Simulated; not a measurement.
**Geometry relaxation, with input and output: NbTe2 (part 1 of 2)**

System: NbTe2 (slab, 3 atoms in the cell).
Method: DFT LDA, scalar-relativistic, plane waves, PAW, no spin polarisation.

The structure derives from a Materials Project entry.

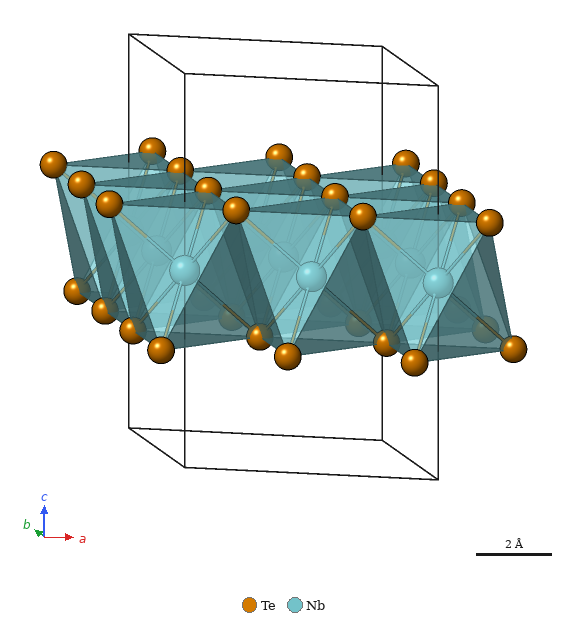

*The input geometry (polyhedral view of the 2 × 2 repeat of the cell, with the vacuum cut short, seen slightly off an axis; polyhedra are completed across the faces of the cell).*

**Results in brief**

- outcome: converged
- electrons treated: 45
- free energy: −18098.1158 eV
- work function, top face: 4.84 eV
- work function, bottom face: 4.84 eV
- Fermi energy: −4.843 eV
- gap on the k-point mesh: none (metallic)
- final volume: 365.04 Å³
- work function (upper face): 4.84 eV
- largest force (length of the vector) at the end: 0.001 eV/Å
- hardware: 2 threads of Intel Xeon @ 2.70GHz, 189 GiB of memory available, shared host
- wall time: 1.8 min (CPU time 3.5 min)
- peak memory: 0.71 GiB

The program warns: the exchange-correlation potential is rough where the density is thin.

**Input**
```yaml
crystal:
  lattice:
    - [3.5941995808, 0.0, 0.0]
    - [-1.7970997904, 3.1126681432, 0.0]
    - [0.0, 0.0, 33.3441977148]
  atoms:
    - { symbol: Te, position: [0.6666666667, 0.3333333333, 0.4437260537] }
    - { symbol: Nb, position: [0.0, 0.0, 0.5] }
    - { symbol: Te, position: [0.3333333333, 0.6666666667, 0.5562739463] }
  periodic: [true, true, false]
basis:
  ecutwfc: 420
kpoints:
  mp_grid: { grid: [15, 15, 1] }
hamiltonian:
  xc: lda
scf:
  occupations: { method: gaussian, width: 0.1 }
output:
  forces: true
  stress: true
  eigenvalues: true
  write_density: true
  write_potential: true
  elf: true
  volumetric_format: npy
relax:
  adjacent_minimum: "off"
  f_tol: 0.005
  max_steps: 50
  cell: { stress_2d_tol: 0.02 }
```

Run as:
```bash
dft run input.yaml --threads 2 --pin off --max-ram 5120MiB --backend cpu --events-out ev --progress --plain --runs-dir out
```

**Log**
```
Engine: dft, x86_64-unknown-linux-gnu
Pseudopotentials: kind: paw
Pseudopotential: Te, paw, valence charge 16, recommended cutoff 420 eV (normal), Te.paw
Pseudopotential: Nb, paw, valence charge 13, recommended cutoff 420 eV (normal), Nb.paw
Functional definition: SPW92
  exchange = slater_x
  correlation = pw_c
Crystal: 3 atoms, lattice volume = 373.040 Å³
Basis set: ecut = 420 eV, 7179 PW (Γ)
Bands: 27, of which v1, the nominal top of the filled ones, is band 23 counted from 1 (22 counted from 0)
Symmetry: 12 space group operations
Space group: P-3m1 (ITA 164), of the structure as read, at distance tolerance 7.2e-5 Å
k-points: 27 of 225
Non-local potential: Te, projectors of the file, l = 0: 2, l = 1: 2, l = 2: 2, l = 3: 2
Non-local potential: Nb, projectors of the file, l = 0: 3, l = 1: 2, l = 2: 2, l = 3: 1
PAW form: soft (Blöchl's): semilocal exchange-correlation on the pseudo side does not see the compensation charge
PAW frozen core: Te, regenerated for the run's functional, and the local potential with it (the file was generated under x = pbe(κ = 0.804, μ = 0.2195149727645171), c = pbe(β = 0.06672455060314922))
PAW frozen core: Nb, regenerated for the run's functional, and the local potential with it (the file was generated under x = pbe(κ = 0.804, μ = 0.2195149727645171), c = pbe(β = 0.06672455060314922))
PAW one-centre angular grid: Te, 590 points (default); XC on 64 Gauss nodes
PAW one-centre angular grid: Nb, 590 points (default); XC on 64 Gauss nodes
Initial density: superposition of atomic densities (neutral atoms: chi_scale 0, normalization atom), corrected by the library's trained network
Initial wavefunctions: pseudopotential atomic-orbital guess
Functional: x = slater, c = lda
SCF iter   1: F=—  HF=-18098.095593 eV  |F-HF|=—  |Δ(HF+E_count)|=         —  Δρ=2.87e-3  dr2=3.01e-2  ethr=1.77e-3  ⟨swp⟩=13.4  Hψ=5110  notcnv=0
preconditioner: auto → LDOS  [metal: Δε(μ)=0.041 eV  Ē_g=6.796 eV  σ=0.100 eV  W_gap=0.23  n_scr=20 (ndim 8)  ℏωp=7.9 eV  f_vac=0.762  D(μ)=1.86/eV (n_scr^D=10)  β→1.0]
SCF iter   2: F=—  HF=-18098.091391 eV  |F-HF|=—  |Δ(HF+E_count)|=   4.20e-3  Δρ=9.84e-4  dr2=8.73e-3  ethr=6.69e-5  ⟨swp⟩=3.8  Hψ=1909  notcnv=0  defer=2
SCF iter   3: F=—  HF=-18098.090099 eV  |F-HF|=—  |Δ(HF+E_count)|=   1.29e-3  Δρ=2.16e-4  dr2=4.84e-4  ethr=1.94e-5  ⟨swp⟩=3.9  Hψ=1566  notcnv=0  defer=3
SCF iter   4: F=—  HF=-18098.090047 eV  |F-HF|=—  |Δ(HF+E_count)|=   5.25e-5  Δρ=1.02e-4  dr2=6.05e-5  ethr=1.08e-6  ⟨swp⟩=3.5  Hψ=1606  notcnv=0  defer=3
SCF iter   5: F=—  HF=-18098.090020 eV  |F-HF|=—  |Δ(HF+E_count)|=   2.69e-5  Δρ=2.00e-5  dr2=1.50e-6  ethr=1.34e-7  ⟨swp⟩=3.0  Hψ=1513  notcnv=0  defer=3
SCF iter   6: F=—  HF=-18098.090021 eV  |F-HF|=—  |Δ(HF+E_count)|=   7.34e-7  Δρ=5.60e-6  dr2=2.71e-7  ethr=3.34e-9  ⟨swp⟩=4.2  Hψ=1605  notcnv=0  defer=3
iter 7 did not close the SCF: its close was put off until two iterations running show no level that it waits for move by more than its bar (scf_convergence_deferred on its scf_iter line)
SCF iter   7: F=-18098.090021 eV  HF=-18098.090021 eV  |F-HF|=9.90e-10  |Δ(HF+E_count)|=   7.88e-8  Δρ=1.20e-6  dr2=6.10e-9  ethr=2.22e-10  ⟨swp⟩=20.0  Hψ=7306  notcnv=0
iter 8 did not close the SCF: its close was put off until two iterations running show no level that it waits for move by more than its bar (scf_convergence_deferred on its scf_iter line)
SCF iter   8: F=-18098.090021 eV  HF=-18098.090021 eV  |F-HF|=5.09e-11  |Δ(HF+E_count)|=   2.32e-9  Δρ=1.31e-7  dr2=8.09e-11  ethr=1.35e-11  ⟨swp⟩=9.3  Hψ=5037  notcnv=0
SCF iter   9: F=-18098.090021 eV  HF=-18098.090021 eV  |F-HF|=4.73e-11  |Δ(HF+E_count)|=  1.75e-10  Δρ=3.01e-8  dr2=3.78e-12  ethr=1.00e-12  ⟨swp⟩=7.9  Hψ=4015  notcnv=0
SCF 1 converged in 9 iterations: F = -18098.090021 eV  dr2 = 3.78e-12
  greatest PAW one-centre occupation: 0.999 electrons in one spin orbital (limit 2), on the Te atom at site 2 (counted from 0), in its partial waves of l = 2
relax step   1: F+E_penalty+E_count = -18098.09002059 eV  Δ(F+E_penalty+E_count) = +0.000e0 eV  max|allowed force component| = 4.538e-1 eV/Å  Δτ_max = 0.0000 Å  P = -1.935 N/m  Ω = 373.040 Å³  fix = [c, alpha, beta]  reactions: c +0.000 N/m  (9 SCF iters, dr2 threshold 1.00e-7 eV, accepted)
Crystal: 3 atoms, lattice volume = 366.422 Å³
Basis set: ecut = 420 eV, 7053 PW (Γ)
Initial density: handed on by an earlier stage of this run
Initial wavefunctions: those handed on with the density
iter 1 solved again at ethr=4.34e-4 eV; its pass at ethr=3.10e-3 eV (dr2=1.95e-1 eV) is discarded
SCF iter   1: F=—  HF=-18098.059040 eV  |F-HF|=—  |Δ(HF+E_count)|=         —  Δρ=4.12e-3  dr2=1.96e-1  ethr=4.34e-4  ⟨swp⟩=1.9  Hψ=5487  notcnv=0
preconditioner: auto → LDOS  [metal: Δε(μ)=0.068 eV  Ē_g=7.071 eV  σ=0.100 eV  W_gap=0.34  n_scr=20 (ndim 8)  ℏωp=8.0 eV  f_vac=0.768  D(μ)=1.67/eV (n_scr^D=8)  β→1.0]
SCF iter   2: F=—  HF=-18098.044070 eV  |F-HF|=—  |Δ(HF+E_count)|=   1.50e-2  Δρ=2.73e-3  dr2=8.78e-2  ethr=4.34e-4  ⟨swp⟩=3.1  Hψ=1208  notcnv=0
SCF iter   3: F=—  HF=-18098.033272 eV  |F-HF|=—  |Δ(HF+E_count)|=   1.08e-2  Δρ=4.08e-4  dr2=2.07e-3  ethr=1.95e-4  ⟨swp⟩=3.0  Hψ=1185  notcnv=0
SCF iter   4: F=—  HF=-18098.032854 eV  |F-HF|=—  |Δ(HF+E_count)|=   4.18e-4  Δρ=1.06e-4  dr2=6.07e-5  ethr=4.59e-6  ⟨swp⟩=3.4  Hψ=1358  notcnv=0
SCF iter   5: F=—  HF=-18098.032831 eV  |F-HF|=—  |Δ(HF+E_count)|=   2.29e-5  Δρ=2.89e-5  dr2=2.70e-6  ethr=1.35e-7  ⟨swp⟩=3.6  Hψ=1565  notcnv=0
iter 6 did not close the SCF: its close was put off until two iterations running show no level that it waits for move by more than its bar (scf_convergence_deferred on its scf_iter line)
SCF iter   6: F=-18098.032835 eV  HF=-18098.032835 eV  |F-HF|=2.31e-7  |Δ(HF+E_count)|=   3.81e-6  Δρ=8.87e-6  dr2=2.50e-7  ethr=6.67e-10  ⟨swp⟩=22.9  Hψ=8670  notcnv=0
iter 7 did not close the SCF: its close was put off until two iterations running show no level that it waits for move by more than its bar (scf_convergence_deferred on its scf_iter line)
SCF iter   7: F=-18098.032835 eV  HF=-18098.032835 eV  |F-HF|=1.17e-8  |Δ(HF+E_count)|=   3.12e-7  Δρ=1.94e-6  dr2=1.01e-8  ethr=5.56e-10  ⟨swp⟩=11.4  Hψ=6369  notcnv=0
SCF iter   8: F=-18098.032835 eV  HF=-18098.032835 eV  |F-HF|=3.53e-10  |Δ(HF+E_count)|=   1.40e-8  Δρ=2.56e-7  dr2=1.61e-10  ethr=2.24e-11  ⟨swp⟩=9.5  Hψ=5209  notcnv=0
SCF 2 converged in 8 iterations: F = -18098.032835 eV  dr2 = 1.61e-10
relax step   2: F+E_penalty+E_count = -18098.03283519 eV  Δ(F+E_penalty+E_count) = +5.719e-2 eV  max|allowed force component| = 1.027e0 eV/Å  Δτ_max = 0.1100 Å  P = +2.474 N/m  Ω = 366.422 Å³  energy of the carried Pulay correction = +3.014e-4 eV  fix = [c, alpha, beta]  (8 SCF iters, dr2 threshold 3.00e-7 eV, rejected (line search))
Crystal: 3 atoms, lattice volume = 366.242 Å³
iter 1 solved again at ethr=2.33e-4 eV; its pass at ethr=3.10e-3 eV (dr2=1.05e-1 eV) is discarded
SCF iter   1: F=—  HF=-18098.127560 eV  |F-HF|=—  |Δ(HF+E_count)|=         —  Δρ=3.00e-3  dr2=9.05e-2  ethr=2.33e-4  ⟨swp⟩=2.0  Hψ=4528  notcnv=0
preconditioner: auto → LDOS  [metal: Δε(μ)=0.040 eV  Ē_g=6.984 eV  σ=0.100 eV  W_gap=0.22  n_scr=20 (ndim 8)  ℏωp=8.0 eV  f_vac=0.760  D(μ)=1.80/eV (n_scr^D=10)  β→1.0]
SCF iter   2: F=—  HF=-18098.117969 eV  |F-HF|=—  |Δ(HF+E_count)|=   9.59e-3  Δρ=1.38e-3  dr2=1.85e-2  ethr=2.01e-4  ⟨swp⟩=2.7  Hψ=1044  notcnv=0
SCF iter   3: F=—  HF=-18098.115994 eV  |F-HF|=—  |Δ(HF+E_count)|=   1.98e-3  Δρ=2.71e-4  dr2=8.58e-4  ethr=4.10e-5  ⟨swp⟩=2.9  Hψ=1114  notcnv=0
SCF iter   4: F=—  HF=-18098.115859 eV  |F-HF|=—  |Δ(HF+E_count)|=   1.35e-4  Δρ=5.71e-5  dr2=2.96e-5  ethr=1.91e-6  ⟨swp⟩=3.4  Hψ=1209  notcnv=0
SCF iter   5: F=—  HF=-18098.115855 eV  |F-HF|=—  |Δ(HF+E_count)|=   4.48e-6  Δρ=1.90e-5  dr2=1.12e-6  ethr=6.58e-8  ⟨swp⟩=3.9  Hψ=1694  notcnv=0
SCF iter   6: F=—  HF=-18098.115840 eV  |F-HF|=—  |Δ(HF+E_count)|=   1.46e-5  Δρ=3.77e-6  dr2=8.25e-8  ethr=2.48e-9  ⟨swp⟩=3.2  Hψ=1555  notcnv=0
SCF iter   7: F=—  HF=-18098.115840 eV  |F-HF|=—  |Δ(HF+E_count)|=   1.50e-7  Δρ=1.07e-6  dr2=2.90e-9  ethr=1.83e-10  ⟨swp⟩=4.0  Hψ=1788  notcnv=0
SCF iter   8: F=—  HF=-18098.115840 eV  |F-HF|=—  |Δ(HF+E_count)|=   1.32e-8  Δρ=2.48e-7  dr2=1.82e-10  ethr=6.45e-12  ⟨swp⟩=3.1  Hψ=1520  notcnv=0
SCF iter   9: F=—  HF=-18098.115840 eV  |F-HF|=—  |Δ(HF+E_count)|=  5.09e-10  Δρ=3.55e-8  dr2=4.72e-12  ethr=1.00e-12  ⟨swp⟩=2.4  Hψ=1012  notcnv=0
SCF iter  10: F=-18098.115840 eV  HF=-18098.115840 eV  |F-HF|=3.64e-11  |Δ(HF+E_count)|=  5.09e-11  Δρ=7.55e-9  dr2=1.34e-13  ethr=1.00e-12  ⟨swp⟩=14.3  Hψ=5527  notcnv=0
the search or the solves at the SCF's close seem to have found levels that the self-consistency loop had missed (the run counts 2). By its estimate they hold under 1e-12 electrons; where the run keeps them, the occupations were computed again with them
SCF 3 converged in 10 iterations: F = -18098.115840 eV  dr2 = 1.34e-13
relax step   3: F+E_penalty+E_count = -18098.11584006 eV  Δ(F+E_penalty+E_count) = -2.582e-2 eV  max|allowed force component| = 3.990e-2 eV/Å  Δτ_max = 0.0229 Å  P = -0.235 N/m  Ω = 366.242 Å³  energy of the carried Pulay correction = +3.097e-4 eV  fix = [c, alpha, beta]  reactions: c -0.000 N/m  (10 SCF iters, accepted)
Crystal: 3 atoms, lattice volume = 365.901 Å³
iter 1 solved again at ethr=2.12e-7 eV; its pass at ethr=3.10e-3 eV (dr2=9.56e-5 eV) is discarded
SCF iter   1: F=—  HF=-18098.116059 eV  |F-HF|=—  |Δ(HF+E_count)|=         —  Δρ=7.64e-5  dr2=9.42e-5  ethr=2.12e-7  ⟨swp⟩=3.8  Hψ=4903  notcnv=0
preconditioner: auto → LDOS  [metal: Δε(μ)=0.048 eV  Ē_g=6.936 eV  σ=0.100 eV  W_gap=0.26  n_scr=20 (ndim 8)  ℏωp=8.0 eV  f_vac=0.761  D(μ)=1.75/eV (n_scr^D=8)  β→1.0]
SCF iter   2: F=—  HF=-18098.116049 eV  |F-HF|=—  |Δ(HF+E_count)|=   9.73e-6  Δρ=4.76e-5  dr2=3.93e-5  ethr=2.09e-7  ⟨swp⟩=2.2  Hψ=906  notcnv=0
SCF iter   3: F=—  HF=-18098.116048 eV  |F-HF|=—  |Δ(HF+E_count)|=   1.20e-6  Δρ=5.74e-6  dr2=4.46e-7  ethr=8.74e-8  ⟨swp⟩=2.8  Hψ=937  notcnv=0
SCF iter   4: F=-18098.116048 eV  HF=-18098.116048 eV  |F-HF|=2.82e-8  |Δ(HF+E_count)|=   1.06e-7  Δρ=1.35e-6  dr2=6.07e-9  ethr=2.21e-10  ⟨swp⟩=19.1  Hψ=7340  notcnv=0
SCF 4 converged in 4 iterations: F = -18098.116048 eV  dr2 = 6.07e-9
relax step   4: F+E_penalty+E_count = -18098.11604817 eV  Δ(F+E_penalty+E_count) = -2.081e-4 eV  max|allowed force component| = 1.666e-2 eV/Å  Δτ_max = 0.0013 Å  P = -0.140 N/m  Ω = 365.901 Å³  energy of the carried Pulay correction = +3.253e-4 eV  fix = [c, alpha, beta]  reactions: c -0.000 N/m  (4 SCF iters, dr2 threshold 9.95e-8 eV, accepted)
Crystal: 3 atoms, lattice volume = 365.043 Å³
iter 1 solved again at ethr=3.30e-7 eV; its pass at ethr=3.10e-3 eV (dr2=1.49e-4 eV) is discarded
SCF iter   1: F=—  HF=-18098.116231 eV  |F-HF|=—  |Δ(HF+E_count)|=         —  Δρ=8.78e-5  dr2=1.50e-4  ethr=3.30e-7  ⟨swp⟩=3.0  Hψ=4808  notcnv=0
preconditioner: auto → LDOS  [metal: Δε(μ)=0.054 eV  Ē_g=6.947 eV  σ=0.100 eV  W_gap=0.29  n_scr=20 (ndim 8)  ℏωp=8.0 eV  f_vac=0.761  D(μ)=1.73/eV (n_scr^D=8)  β→1.0]
SCF iter   2: F=—  HF=-18098.116221 eV  |F-HF|=—  |Δ(HF+E_count)|=   9.98e-6  Δρ=7.63e-5  dr2=1.04e-4  ethr=3.30e-7  ⟨swp⟩=3.7  Hψ=1446  notcnv=0
SCF iter   3: F=—  HF=-18098.116212 eV  |F-HF|=—  |Δ(HF+E_count)|=   9.01e-6  Δρ=1.05e-5  dr2=9.64e-7  ethr=2.32e-7  ⟨swp⟩=3.4  Hψ=1434  notcnv=0
SCF iter   4: F=—  HF=-18098.116194 eV  |F-HF|=—  |Δ(HF+E_count)|=   1.82e-5  Δρ=2.45e-6  dr2=2.00e-8  ethr=5.76e-11  ⟨swp⟩=17.3  Hψ=8495  notcnv=0
SCF iter   5: F=-18098.116194 eV  HF=-18098.116194 eV  |F-HF|=1.84e-9  |Δ(HF+E_count)|=   3.68e-8  Δρ=3.80e-7  dr2=4.67e-10  ethr=4.44e-11  ⟨swp⟩=10.3  Hψ=5529  notcnv=0
SCF 5 converged in 5 iterations: F = -18098.116194 eV  dr2 = 4.67e-10
relax step   5: F+E_penalty+E_count = -18098.11619415 eV  Δ(F+E_penalty+E_count) = -1.460e-4 eV  max|allowed force component| = 8.115e-4 eV/Å  Δτ_max = 0.0004 Å  P = -0.001 N/m  Ω = 365.043 Å³  energy of the carried Pulay correction = +3.649e-4 eV  fix = [c, alpha, beta]  reactions: c -0.000 N/m  (5 SCF iters, dr2 threshold 2.59e-8 eV, accepted)
Initial wavefunctions: pseudopotential atomic-orbital guess (no wavefunctions were taken with the density)
iter 1 solved again at ethr=1.06e-7 eV; its pass at ethr=3.10e-3 eV (dr2=4.76e-5 eV) is discarded
SCF iter   1: F=—  HF=-18098.115838 eV  |F-HF|=—  |Δ(HF+E_count)|=         —  Δρ=1.14e-5  dr2=7.33e-8  ethr=1.06e-7  ⟨swp⟩=6.5  Hψ=8329  notcnv=0
preconditioner: auto → LDOS  [metal: Δε(μ)=0.054 eV  Ē_g=6.948 eV  σ=0.100 eV  W_gap=0.29  n_scr=20 (ndim 8)  ℏωp=8.0 eV  f_vac=0.761  D(μ)=1.73/eV (n_scr^D=8)  β→1.0]
SCF iter   2: F=—  HF=-18098.115824 eV  |F-HF|=—  |Δ(HF+E_count)|=   1.37e-5  Δρ=3.14e-6  dr2=3.87e-8  ethr=1.63e-10  ⟨swp⟩=4.8  Hψ=2144  notcnv=0
SCF iter   3: F=—  HF=-18098.115824 eV  |F-HF|=—  |Δ(HF+E_count)|=   2.45e-8  Δρ=8.85e-7  dr2=7.24e-9  ethr=8.60e-11  ⟨swp⟩=2.8  Hψ=1475  notcnv=0
SCF iter   4: F=—  HF=-18098.115824 eV  |F-HF|=—  |Δ(HF+E_count)|=  2.26e-10  Δρ=1.84e-7  dr2=1.01e-10  ethr=1.61e-11  ⟨swp⟩=3.7  Hψ=1634  notcnv=0
SCF iter   5: F=—  HF=-18098.115824 eV  |F-HF|=—  |Δ(HF+E_count)|=  5.82e-11  Δρ=4.24e-8  dr2=1.41e-11  ethr=1.00e-12  ⟨swp⟩=2.9  Hψ=1559  notcnv=0
SCF iter   6: F=-18098.115824 eV  HF=-18098.115824 eV  |F-HF|=2.18e-11  |Δ(HF+E_count)|=  4.37e-11  Δρ=1.28e-8  dr2=7.96e-13  ethr=1.00e-12  ⟨swp⟩=14.4  Hψ=5016  notcnv=0
SCF 6 converged in 6 iterations: F = -18098.115824 eV  dr2 = 7.96e-13
relax step   6: F+E_penalty+E_count = -18098.11582439 eV  Δ(F+E_penalty+E_count) = +3.698e-4 eV  max|allowed force component| = 8.749e-4 eV/Å  Δτ_max = 0.0000 Å  P = -0.001 N/m  Ω = 365.043 Å³  fix = [c, alpha, beta]  reactions: c -0.000 N/m  stress off target by 1.16e-3 N/m on what of the cell is left free  SCF on the basis re-selected at this cell (its energy is not comparable with the rows above)  (6 SCF iters)
```

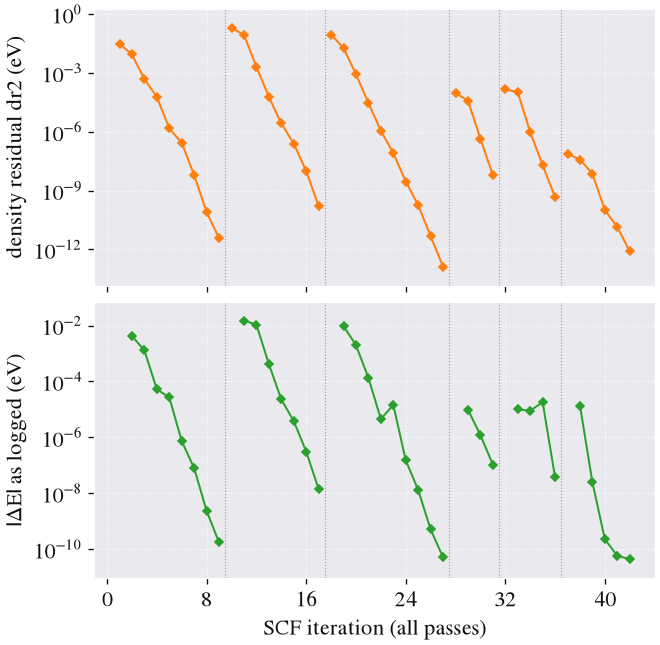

*Convergence of the self-consistent field: density residual dr2 and size of the energy change against the SCF iteration. The dotted lines part the SCF passes of the relaxation: geometry steps, rejected trials and re-solves on a re-selected basis.*

The 6 passes take 4 to 10 iterations each, 42 in all.

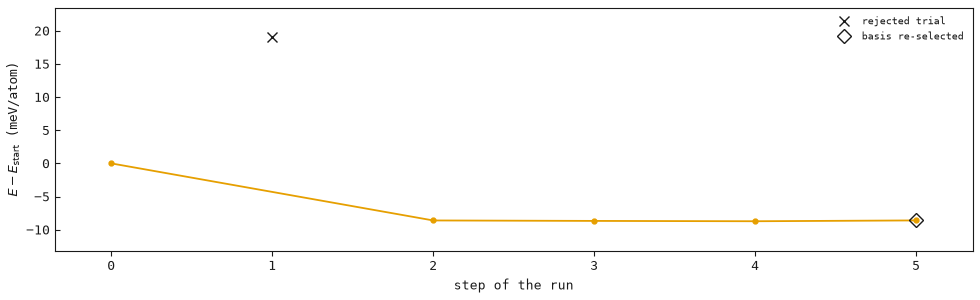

*Progress of the relaxation, step by step (the first geometry is step 0 here and step 1 in the log).*
